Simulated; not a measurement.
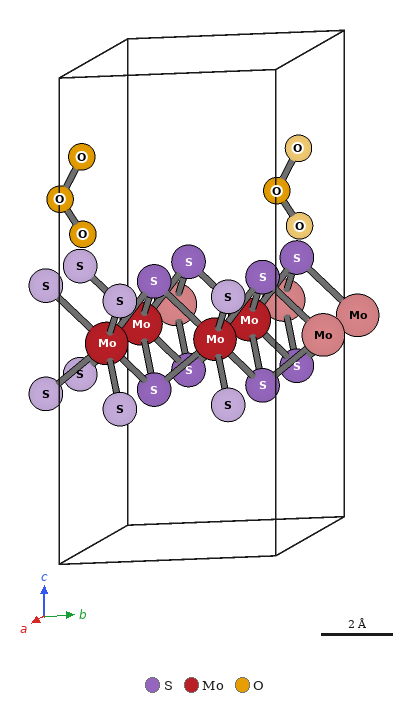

*The input geometry (ball-and-stick view of the cell of the calculation, with the vacuum cut short, seen slightly off an axis; neighbours outside the cell are drawn fainter). An atom can appear more than once, as a periodic image.*

## Run report: Mo₄S₈O₃, geometry relaxation (part 1 of 6)

- system: Mo₄S₈O₃ (slab, 15 atoms in the cell)
- method: DFT PBE+D3(BJ), scalar-relativistic, plane waves, PAW, no spin polarisation

The structure derives from an entry of the Crystallography Open Database. The input holds or restrains some coordinates. It belongs to a series of runs on one base structure; here: 1 O3 a cell, upright, over a bridge S-S site.

### Input
```yaml
crystal:
  lattice:
    - [6.3058975174, 0.0, 0.0]
    - [-3.1529487587, 5.4610674438, 0.0]
    - [0.0, 0.0, 23.3747323976]
  atoms:
    - { symbol: S, position: [0.6666666667, 0.3333333333, 0.3422499075] }
    - { symbol: S, position: [0.6666666667, 0.8333333333, 0.3422499075] }
    - { symbol: S, position: [0.1666666667, 0.3333333333, 0.3422499075] }
    - { symbol: S, position: [0.1666666667, 0.8333333333, 0.3422499075] }
    - { symbol: Mo, position: [0.3333333333, 0.1666666667, 0.4093308156] }
    - { symbol: Mo, position: [0.3333333333, 0.6666666667, 0.4093308156] }
    - { symbol: Mo, position: [0.8333333333, 0.1666666667, 0.4093308156] }
    - { symbol: Mo, position: [0.8333333333, 0.6666666667, 0.4093308156] }
    - { symbol: S, position: [0.6666666667, 0.3333333333, 0.4764109784] }
    - { symbol: S, position: [0.6666666667, 0.8333333333, 0.4764109784] }
    - { symbol: S, position: [0.1666666667, 0.3333333333, 0.4764109784] }
    - { symbol: S, position: [0.1666666667, 0.8333333333, 0.4764109784] }
    - { symbol: O, position: [0.9166531341, 0.0783845021, 0.6457177295] }
    - { symbol: O, position: [0.9162395096, -0.0217632136, 0.5941577809] }
    - { symbol: O, position: [0.9166666667, 0.0833333333, 0.5495668961] }
basis:
  ecutwfc: 420
kpoints:
  mp_grid: { grid: [3, 3, 1] }
hamiltonian:
  xc: pbe
  dispersion: d3bj
scf:
  occupations: { method: gaussian, width: 0.05 }
output:
  forces: true
  eigenvalues: true
  write_density: true
  write_potential: true
  elf: true
  volumetric_format: npy
relax:
  adjacent_minimum: "off"
  f_tol: 0.04
  max_steps: 100
  constraints: [{ sites: [0, 1, 2, 3] }]
efield:
  axis: 3
  dipole_correction: true
  ramp_width: 0.04
```

Hardware: 4 threads of Intel Xeon (Sapphire Rapids), 192 GiB of memory available, shared host.

Run as:
```bash
dft run input.yaml --threads 4 --pin off --max-ram 10240MiB --backend cpu --events-out ev --progress --plain --runs-dir out
```

### What the program printed
```
Engine: dft, x86_64-unknown-linux-gnu
Pseudopotentials: kind: paw
Pseudopotential: S, paw, valence charge 6, recommended cutoff 420 eV (normal), S.paw
Pseudopotential: Mo, paw, valence charge 14, recommended cutoff 420 eV (normal), Mo.paw
Pseudopotential: O, paw, valence charge 6, recommended cutoff 420 eV (normal), O.paw
Functional definition: PBE
  parameter kappa = 0.804
  parameter beta = 0.06672455060314922
  exchange = pbe_x(kappa = kappa, mu = beta*pi^2/3)
  correlation = pbe_c(beta = beta)
Crystal: 15 atoms, lattice volume = 804.954 Å³
Basis set: ecut = 420 eV, 15763 PW (Γ), exchange–correlation on 90×90×320 points (8 copies of the dense FFT grid, shifted against one another)
Bands: 76, of which v1, the nominal top of the filled ones, is band 61 counted from 1 (60 counted from 0)
Symmetry: 1 space group operations
Space group: P1 (ITA 1), of the structure as read, at distance tolerance 9.3e-5 Å
k-points: 5 of 9 (time reversal used)
Non-local potential: S, projectors of the file, l = 0: 2, l = 1: 2, l = 2: 2
Non-local potential: Mo, projectors of the file, l = 0: 3, l = 1: 2, l = 2: 2, l = 3: 1
Non-local potential: O, projectors of the file, l = 0: 2, l = 1: 2, l = 2: 1
PAW form: soft (Blöchl's): semilocal exchange-correlation on the pseudo side does not see the compensation charge
PAW one-centre angular grid: S, 110 points (default); XC on 64 Gauss nodes
PAW one-centre angular grid: Mo, 590 points (default); XC on 64 Gauss nodes
PAW one-centre angular grid: O, 110 points (default); XC on 64 Gauss nodes
Initial density: superposition of atomic densities (neutral atoms: chi_scale 0, normalization atom), corrected by the library's trained network
Initial wavefunctions: pseudopotential atomic-orbital guess
Functional: x = pbe(κ = 0.804, μ = 0.2195149727645171), c = pbe(β = 0.06672455060314922)
SCF iter   1: F=—  HF=-28748.151774 eV  |F-HF|=—  |Δ(HF+E_count)|=         —  Δρ=8.74e-3  dr2=6.84e-1  ethr=1.77e-3  p=-0.286 e·Å  D=-6.44e-2 V/Å  ΔV_dip=1.51 eV  dr2_dipole=3.84e-2  V_vac-E_F(+/−)=6.90/5.39 eV  ⟨swp⟩=8.2  Hψ=1825  notcnv=0
efield: sawtooth ramp at fractional position 0.9740 (placed from the atoms, in the widest stretch of the axis that holds none; the zero of the levels goes with the place), width 0.0400; the density the first Hamiltonian is built on has a dipole p = -0.286 e·Å; the dipole correction subtracts the counter field D = -6.44e-2 V/Å, which shifts the + side's vacuum level by +1.51 eV against the − side's; the planar-averaged density in the ramp window peaks in size at 4.4e-5 e/Å³
preconditioner: auto → Resta (q_TF=auto, 1.992 Å⁻¹)  ε∞=3.2  [insulator: Δε(μ)=1.098 eV  Ē_g=8.248 eV  σ=0.050 eV  W_gap=1.00  n_scr=92 (ndim 8)  ℏωp=12.3 eV  f_vac=0.667  D(μ)=0.00/eV (n_scr^D=0)  ε∞_Penn≈3.2  vacuum switching on, ρ_ref=4.9e-3 e/Å³]
SCF iter   2: F=—  HF=-28748.157656 eV  |F-HF|=—  |Δ(HF+E_count)|=   5.88e-3  Δρ=9.60e-3  dr2=9.19e-1  ethr=5.61e-4  p=-0.212 e·Å  D=-4.77e-2 V/Å  ΔV_dip=1.12 eV  dr2_dipole=4.84e-3  V_vac-E_F(+/−)=6.89/5.77 eV  ⟨swp⟩=3.0  Hψ=713  notcnv=0  defer=44
SCF iter   3: F=—  HF=-28748.076398 eV  |F-HF|=—  |Δ(HF+E_count)|=   8.13e-2  Δρ=4.40e-3  dr2=1.83e-1  ethr=5.61e-4  p=-0.211 e·Å  D=-4.75e-2 V/Å  ΔV_dip=1.11 eV  dr2_dipole=1.30e-2  V_vac-E_F(+/−)=6.77/5.66 eV  ⟨swp⟩=2.2  Hψ=630  notcnv=0  defer=22
SCF iter   4: F=—  HF=-28748.064117 eV  |F-HF|=—  |Δ(HF+E_count)|=   1.23e-2  Δρ=2.18e-3  dr2=2.19e-2  ethr=1.50e-4  p=-0.246 e·Å  D=-5.53e-2 V/Å  ΔV_dip=1.29 eV  dr2_dipole=3.04e-3  V_vac-E_F(+/−)=6.87/5.58 eV  ⟨swp⟩=2.0  Hψ=507  notcnv=0  defer=48
SCF iter   5: F=—  HF=-28748.066553 eV  |F-HF|=—  |Δ(HF+E_count)|=   2.44e-3  Δρ=8.39e-4  dr2=4.13e-3  ethr=1.80e-5  p=-0.235 e·Å  D=-5.28e-2 V/Å  ΔV_dip=1.23 eV  dr2_dipole=2.19e-4  V_vac-E_F(+/−)=6.84/5.60 eV  ⟨swp⟩=2.0  Hψ=523  notcnv=0  defer=48
SCF iter   6: F=—  HF=-28748.067247 eV  |F-HF|=—  |Δ(HF+E_count)|=   6.94e-4  Δρ=2.44e-4  dr2=3.63e-4  ethr=3.39e-6  p=-0.239 e·Å  D=-5.38e-2 V/Å  ΔV_dip=1.26 eV  dr2_dipole=1.87e-6  V_vac-E_F(+/−)=6.84/5.58 eV  ⟨swp⟩=2.0  Hψ=643  notcnv=0  defer=48
SCF iter   7: F=—  HF=-28748.067358 eV  |F-HF|=—  |Δ(HF+E_count)|=   1.11e-4  Δρ=1.34e-4  dr2=1.81e-4  ethr=2.97e-7  p=-0.241 e·Å  D=-5.42e-2 V/Å  ΔV_dip=1.27 eV  dr2_dipole=7.96e-7  V_vac-E_F(+/−)=6.84/5.57 eV  ⟨swp⟩=2.2  Hψ=497  notcnv=0  defer=48
SCF iter   8: F=-28748.067361 eV  HF=-28748.067368 eV  |F-HF|=6.47e-6  |Δ(HF+E_count)|=   9.08e-6  Δρ=7.18e-5  dr2=3.31e-5  ethr=3.28e-8  p=-0.242 e·Å  D=-5.43e-2 V/Å  ΔV_dip=1.27 eV  dr2_dipole=2.95e-9  V_vac-E_F(+/−)=6.84/5.57 eV  ⟨swp⟩=19.8  Hψ=4186  notcnv=0
SCF 1 converged in 8 iterations: F = -28748.067361 eV  dr2 = 3.31e-5
  greatest PAW one-centre occupation: 0.998 electrons in one spin orbital (limit 2), on the Mo atom at site 5 (counted from 0), in its partial waves of l = 0
relax step   1: F+E_penalty+E_count = -28748.06736108 eV  Δ(F+E_penalty+E_count) = +0.000e0 eV  max|allowed force component| = 3.776e0 eV/Å  Δτ_max = 0.0000 Å  (8 SCF iters, dr2 threshold 4.00e-5 eV, accepted)
Initial density: handed on by an earlier stage of this run
Initial wavefunctions: those handed on with the density
iter 1 solved again at ethr=1.02e-3 eV; its pass at ethr=3.10e-3 eV (dr2=1.24e0 eV) is discarded
SCF iter   1: F=—  HF=-28748.599580 eV  |F-HF|=—  |Δ(HF+E_count)|=         —  Δρ=1.85e-2  dr2=1.23e0  ethr=1.02e-3  p=-0.242 e·Å  D=-5.43e-2 V/Å  ΔV_dip=1.27 eV  dr2_dipole=2.78e-2  V_vac-E_F(+/−)=6.86/5.59 eV  ⟨swp⟩=1.0  Hψ=1411  notcnv=0  defer=34
efield: sawtooth ramp at fractional position 0.9740 (handed on by an earlier solve), width 0.0400; the density the first Hamiltonian is built on has a dipole p = -0.242 e·Å; the dipole correction subtracts the counter field D = -5.43e-2 V/Å, which shifts the + side's vacuum level by +1.27 eV against the − side's; the planar-averaged density in the ramp window peaks in size at 2.3e-6 e/Å³
preconditioner: auto → Resta (q_TF=auto, 1.992 Å⁻¹)  ε∞=3.2  [insulator: Δε(μ)=0.650 eV  Ē_g=8.295 eV  σ=0.050 eV  W_gap=1.00  n_scr=92 (ndim 8)  ℏωp=12.3 eV  f_vac=0.667  D(μ)=0.00/eV (n_scr^D=0)  ε∞_Penn≈3.2  vacuum switching on, ρ_ref=5.0e-3 e/Å³]
SCF iter   2: F=—  HF=-28748.891350 eV  |F-HF|=—  |Δ(HF+E_count)|=   2.92e-1  Δρ=2.14e-2  dr2=4.69e0  ethr=1.01e-3  p=-0.091 e·Å  D=-2.06e-2 V/Å  ΔV_dip=0.48 eV  dr2_dipole=4.56e-1  V_vac-E_F(+/−)=6.29/5.81 eV  ⟨swp⟩=3.0  Hψ=642  notcnv=0  defer=34  recentre
SCF iter   3: F=—  HF=-28748.483337 eV  |F-HF|=—  |Δ(HF+E_count)|=   4.08e-1  Δρ=1.17e-2  dr2=5.35e-1  ethr=1.01e-3  p=-0.259 e·Å  D=-5.81e-2 V/Å  ΔV_dip=1.36 eV  dr2_dipole=3.09e-2  V_vac-E_F(+/−)=6.89/5.53 eV  ⟨swp⟩=2.8  Hψ=687  notcnv=0  defer=31
SCF iter   4: F=—  HF=-28748.422821 eV  |F-HF|=—  |Δ(HF+E_count)|=   6.05e-2  Δρ=3.50e-3  dr2=2.58e-2  ethr=4.39e-4  p=-0.226 e·Å  D=-5.09e-2 V/Å  ΔV_dip=1.19 eV  dr2_dipole=1.30e-3  V_vac-E_F(+/−)=6.82/5.63 eV  ⟨swp⟩=2.0  Hψ=611  notcnv=0  defer=35
SCF iter   5: F=—  HF=-28748.422265 eV  |F-HF|=—  |Δ(HF+E_count)|=   5.56e-4  Δρ=1.01e-3  dr2=2.82e-3  ethr=2.12e-5  p=-0.239 e·Å  D=-5.37e-2 V/Å  ΔV_dip=1.25 eV  dr2_dipole=2.14e-4  V_vac-E_F(+/−)=6.86/5.60 eV  ⟨swp⟩=2.0  Hψ=573  notcnv=0  defer=38
SCF iter   6: F=—  HF=-28748.422436 eV  |F-HF|=—  |Δ(HF+E_count)|=   1.71e-4  Δρ=4.37e-4  dr2=7.34e-4  ethr=2.31e-6  p=-0.234 e·Å  D=-5.27e-2 V/Å  ΔV_dip=1.23 eV  dr2_dipole=8.79e-6  V_vac-E_F(+/−)=6.84/5.61 eV  ⟨swp⟩=2.0  Hψ=543  notcnv=0  defer=38
SCF iter   7: F=—  HF=-28748.422471 eV  |F-HF|=—  |Δ(HF+E_count)|=   3.58e-5  Δρ=1.56e-4  dr2=1.59e-4  ethr=6.02e-7  p=-0.234 e·Å  D=-5.27e-2 V/Å  ΔV_dip=1.23 eV  dr2_dipole=1.02e-6  V_vac-E_F(+/−)=6.84/5.61 eV  ⟨swp⟩=2.0  Hψ=546  notcnv=0  defer=38
SCF iter   8: F=-28748.422467 eV  HF=-28748.422471 eV  |F-HF|=3.96e-6  |Δ(HF+E_count)|=   4.97e-7  Δρ=5.56e-5  dr2=1.56e-5  ethr=8.20e-8  p=-0.235 e·Å  D=-5.27e-2 V/Å  ΔV_dip=1.23 eV  dr2_dipole=2.55e-7  V_vac-E_F(+/−)=6.84/5.61 eV  ⟨swp⟩=20.2  Hψ=4117  notcnv=0
SCF 2 converged in 8 iterations: F = -28748.422467 eV  dr2 = 1.56e-5
relax step   2: F+E_penalty+E_count = -28748.42246704 eV  Δ(F+E_penalty+E_count) = -3.551e-1 eV  max|allowed force component| = 2.419e0 eV/Å  Δτ_max = 0.1946 Å  (8 SCF iters, dr2 threshold 1.00e-4 eV, accepted)
[... from here on the SCF iterations and repeated set-up lines of each step are left out, up to the last step ...]
SCF 3 converged in 8 iterations: F = -28748.578658 eV  dr2 = 4.81e-5
relax step   3: F+E_penalty+E_count = -28748.57865847 eV  Δ(F+E_penalty+E_count) = -1.562e-1 eV  max|allowed force component| = 1.696e0 eV/Å  Δτ_max = 0.1949 Å  (8 SCF iters, dr2 threshold 1.00e-4 eV, accepted)
SCF 4 converged in 9 iterations: F = -28748.715506 eV  dr2 = 6.89e-5
relax step   4: F+E_penalty+E_count = -28748.71550615 eV  Δ(F+E_penalty+E_count) = -1.368e-1 eV  max|allowed force component| = 9.375e-1 eV/Å  Δτ_max = 0.2000 Å  (9 SCF iters, dr2 threshold 1.00e-4 eV, accepted)
SCF 5 converged in 12 iterations: F = -28748.783030 eV  dr2 = 1.10e-6
relax step   5: F+E_penalty+E_count = -28748.78303004 eV  Δ(F+E_penalty+E_count) = -6.752e-2 eV  max|allowed force component| = 1.483e-1 eV/Å  Δτ_max = 0.1910 Å  (12 SCF iters, dr2 threshold 1.00e-4 eV, accepted)
SCF 6 converged in 13 iterations: F = -28748.798557 eV  dr2 = 3.42e-8
relax step   6: F+E_penalty+E_count = -28748.79855669 eV  Δ(F+E_penalty+E_count) = -1.553e-2 eV  max|allowed force component| = 1.189e-1 eV/Å  Δτ_max = 0.1672 Å  (13 SCF iters, accepted)
SCF 7 converged in 13 iterations: F = -28748.807116 eV  dr2 = 3.97e-8
relax step   7: F+E_penalty+E_count = -28748.80711582 eV  Δ(F+E_penalty+E_count) = -8.559e-3 eV  max|allowed force component| = 1.089e-1 eV/Å  Δτ_max = 0.1668 Å  (13 SCF iters, accepted)
SCF 8 converged in 14 iterations: F = -28748.802658 eV  dr2 = 5.27e-6
relax step   8: F+E_penalty+E_count = -28748.80265818 eV  Δ(F+E_penalty+E_count) = +4.458e-3 eV  max|allowed force component| = 2.370e-1 eV/Å  Δτ_max = 0.1720 Å  (14 SCF iters, dr2 threshold 7.62e-6 eV, rejected (line search))
SCF 9 converged in 11 iterations: F = -28748.810776 eV  dr2 = 9.65e-8
relax step   9: F+E_penalty+E_count = -28748.81077644 eV  Δ(F+E_penalty+E_count) = -3.661e-3 eV  max|allowed force component| = 4.486e-2 eV/Å  Δτ_max = 0.0860 Å  (11 SCF iters, accepted)
SCF 10 converged in 10 iterations: F = -28748.811988 eV  dr2 = 4.83e-8
relax step  10: F+E_penalty+E_count = -28748.81198789 eV  Δ(F+E_penalty+E_count) = -1.211e-3 eV  max|allowed force component| = 2.656e-1 eV/Å  Δτ_max = 0.0955 Å  (10 SCF iters, accepted)
SCF 11 converged in 13 iterations: F = -28748.815374 eV  dr2 = 1.78e-7
relax step  11: F+E_penalty+E_count = -28748.81537421 eV  Δ(F+E_penalty+E_count) = -3.386e-3 eV  max|allowed force component| = 9.869e-2 eV/Å  Δτ_max = 0.1500 Å  (13 SCF iters, dr2 threshold 1.20e-5 eV, accepted)
SCF 12 converged in 11 iterations: F = -28748.814660 eV  dr2 = 3.13e-8
relax step  12: F+E_penalty+E_count = -28748.81466040 eV  Δ(F+E_penalty+E_count) = +7.138e-4 eV  max|allowed force component| = 4.836e-1 eV/Å  Δτ_max = 0.1952 Å  (11 SCF iters, rejected (line search))
SCF 13 converged in 12 iterations: F = -28748.817915 eV  dr2 = 3.70e-8
relax step  13: F+E_penalty+E_count = -28748.81791462 eV  Δ(F+E_penalty+E_count) = -2.540e-3 eV  max|allowed force component| = 5.076e-2 eV/Å  Δτ_max = 0.0976 Å  (12 SCF iters, accepted)
SCF 14 converged in 10 iterations: F = -28748.820077 eV  dr2 = 3.39e-8
relax step  14: F+E_penalty+E_count = -28748.82007728 eV  Δ(F+E_penalty+E_count) = -2.163e-3 eV  max|allowed force component| = 4.351e-2 eV/Å  Δτ_max = 0.0975 Å  (10 SCF iters, accepted)
SCF 15 converged in 10 iterations: F = -28748.823181 eV  dr2 = 7.06e-8
relax step  15: F+E_penalty+E_count = -28748.82318130 eV  Δ(F+E_penalty+E_count) = -3.104e-3 eV  max|allowed force component| = 1.471e-1 eV/Å  Δτ_max = 0.1463 Å  (10 SCF iters, accepted)
SCF 16 converged in 8 iterations: F = -28748.826637 eV  dr2 = 3.15e-6
relax step  16: F+E_penalty+E_count = -28748.82663666 eV  Δ(F+E_penalty+E_count) = -3.455e-3 eV  max|allowed force component| = 2.383e-1 eV/Å  Δτ_max = 0.2000 Å  (8 SCF iters, dr2 threshold 1.59e-5 eV, accepted)
SCF 17 converged in 7 iterations: F = -28748.827421 eV  dr2 = 2.65e-5
relax step  17: F+E_penalty+E_count = -28748.82742053 eV  Δ(F+E_penalty+E_count) = -7.839e-4 eV  max|allowed force component| = 4.625e-1 eV/Å  Δτ_max = 0.1949 Å  (7 SCF iters, dr2 threshold 5.68e-5 eV, accepted)
SCF 18 converged in 7 iterations: F = -28748.834798 eV  dr2 = 6.84e-5
relax step  18: F+E_penalty+E_count = -28748.83479817 eV  Δ(F+E_penalty+E_count) = -7.378e-3 eV  max|allowed force component| = 3.091e-1 eV/Å  Δτ_max = 0.1002 Å  (7 SCF iters, dr2 threshold 1.00e-4 eV, accepted)
SCF 19 converged in 7 iterations: F = -28748.844118 eV  dr2 = 3.25e-5
relax step  19: F+E_penalty+E_count = -28748.84411752 eV  Δ(F+E_penalty+E_count) = -9.319e-3 eV  max|allowed force component| = 4.975e-2 eV/Å  Δτ_max = 0.2000 Å  (7 SCF iters, dr2 threshold 4.27e-5 eV, accepted)
SCF 20 converged in 11 iterations: F = -28748.849991 eV  dr2 = 3.97e-8
relax step  20: F+E_penalty+E_count = -28748.84999147 eV  Δ(F+E_penalty+E_count) = -5.874e-3 eV  max|allowed force component| = 1.426e-1 eV/Å  Δτ_max = 0.1910 Å  (11 SCF iters, accepted)
SCF 21 converged in 11 iterations: F = -28748.855101 eV  dr2 = 4.15e-8
relax step  21: F+E_penalty+E_count = -28748.85510110 eV  Δ(F+E_penalty+E_count) = -5.110e-3 eV  max|allowed force component| = 2.305e-1 eV/Å  Δτ_max = 0.1922 Å  (11 SCF iters, accepted)
SCF 22 converged in 7 iterations: F = -28748.860315 eV  dr2 = 3.02e-5
relax step  22: F+E_penalty+E_count = -28748.86031505 eV  Δ(F+E_penalty+E_count) = -5.214e-3 eV  max|allowed force component| = 3.276e-1 eV/Å  Δτ_max = 0.1912 Å  (7 SCF iters, dr2 threshold 5.31e-5 eV, accepted)
SCF 23 converged in 7 iterations: F = -28748.866957 eV  dr2 = 4.94e-5
relax step  23: F+E_penalty+E_count = -28748.86695715 eV  Δ(F+E_penalty+E_count) = -6.642e-3 eV  max|allowed force component| = 2.951e-1 eV/Å  Δτ_max = 0.1949 Å  (7 SCF iters, dr2 threshold 1.00e-4 eV, accepted)
SCF 24 converged in 7 iterations: F = -28748.860475 eV  dr2 = 1.65e-5
relax step  24: F+E_penalty+E_count = -28748.86047452 eV  Δ(F+E_penalty+E_count) = +6.483e-3 eV  max|allowed force component| = 8.671e-1 eV/Å  Δτ_max = 0.1952 Å  (7 SCF iters, dr2 threshold 7.06e-5 eV, rejected (line search))
SCF 25 converged in 12 iterations: F = -28748.874263 eV  dr2 = 6.80e-8
relax step  25: F+E_penalty+E_count = -28748.87426268 eV  Δ(F+E_penalty+E_count) = -7.306e-3 eV  max|allowed force component| = 2.088e-1 eV/Å  Δτ_max = 0.0976 Å  (12 SCF iters, accepted)
SCF 26 converged in 7 iterations: F = -28748.881159 eV  dr2 = 3.20e-6
relax step  26: F+E_penalty+E_count = -28748.88115896 eV  Δ(F+E_penalty+E_count) = -6.896e-3 eV  max|allowed force component| = 2.138e-1 eV/Å  Δτ_max = 0.0961 Å  (7 SCF iters, dr2 threshold 2.18e-5 eV, accepted)
SCF 27 converged in 7 iterations: F = -28748.888346 eV  dr2 = 8.55e-6
relax step  27: F+E_penalty+E_count = -28748.88834596 eV  Δ(F+E_penalty+E_count) = -7.187e-3 eV  max|allowed force component| = 4.181e-1 eV/Å  Δτ_max = 0.1477 Å  (7 SCF iters, dr2 threshold 2.29e-5 eV, accepted)
SCF 28 converged in 8 iterations: F = -28748.898102 eV  dr2 = 8.42e-6
relax step  28: F+E_penalty+E_count = -28748.89810165 eV  Δ(F+E_penalty+E_count) = -9.756e-3 eV  max|allowed force component| = 4.213e-1 eV/Å  Δτ_max = 0.1909 Å  (8 SCF iters, dr2 threshold 1.00e-4 eV, accepted)
SCF 29 converged in 7 iterations: F = -28748.908736 eV  dr2 = 4.04e-5
relax step  29: F+E_penalty+E_count = -28748.90873622 eV  Δ(F+E_penalty+E_count) = -1.063e-2 eV  max|allowed force component| = 4.430e-1 eV/Å  Δτ_max = 0.2000 Å  (7 SCF iters, dr2 threshold 1.00e-4 eV, accepted)
SCF 30 converged in 7 iterations: F = -28748.913732 eV  dr2 = 2.68e-5
relax step  30: F+E_penalty+E_count = -28748.91373156 eV  Δ(F+E_penalty+E_count) = -4.995e-3 eV  max|allowed force component| = 2.566e-1 eV/Å  Δτ_max = 0.1968 Å  (7 SCF iters, dr2 threshold 1.00e-4 eV, accepted)
SCF 31 converged in 7 iterations: F = -28748.918461 eV  dr2 = 3.39e-6
relax step  31: F+E_penalty+E_count = -28748.91846104 eV  Δ(F+E_penalty+E_count) = -4.729e-3 eV  max|allowed force component| = 1.753e-1 eV/Å  Δτ_max = 0.0399 Å  (7 SCF iters, dr2 threshold 2.21e-5 eV, accepted)
SCF 32 converged in 7 iterations: F = -28748.917615 eV  dr2 = 6.89e-6
relax step  32: F+E_penalty+E_count = -28748.91761464 eV  Δ(F+E_penalty+E_count) = +8.464e-4 eV  max|allowed force component| = 2.139e-1 eV/Å  Δτ_max = 0.0543 Å  (7 SCF iters, dr2 threshold 1.03e-5 eV, rejected (line search))
SCF 33 converged in 10 iterations: F = -28748.920057 eV  dr2 = 7.11e-8
relax step  33: F+E_penalty+E_count = -28748.92005664 eV  Δ(F+E_penalty+E_count) = -1.596e-3 eV  max|allowed force component| = 1.105e-1 eV/Å  Δτ_max = 0.0265 Å  (10 SCF iters, accepted)
SCF 34 converged in 8 iterations: F = -28748.921084 eV  dr2 = 6.36e-7
relax step  34: F+E_penalty+E_count = -28748.92108381 eV  Δ(F+E_penalty+E_count) = -1.027e-3 eV  max|allowed force component| = 1.051e-1 eV/Å  Δτ_max = 0.0552 Å  (8 SCF iters, dr2 threshold 4.86e-6 eV, accepted)
SCF 35 converged in 9 iterations: F = -28748.918791 eV  dr2 = 1.02e-6
```

Timing: the PBE+D3(BJ) relaxation behind this (15 atoms in its input) took 11 min (wall time) on 4 threads of Intel Xeon Platinum 8488C (Sapphire Rapids). The machine was shared with other jobs. The program was a development build.
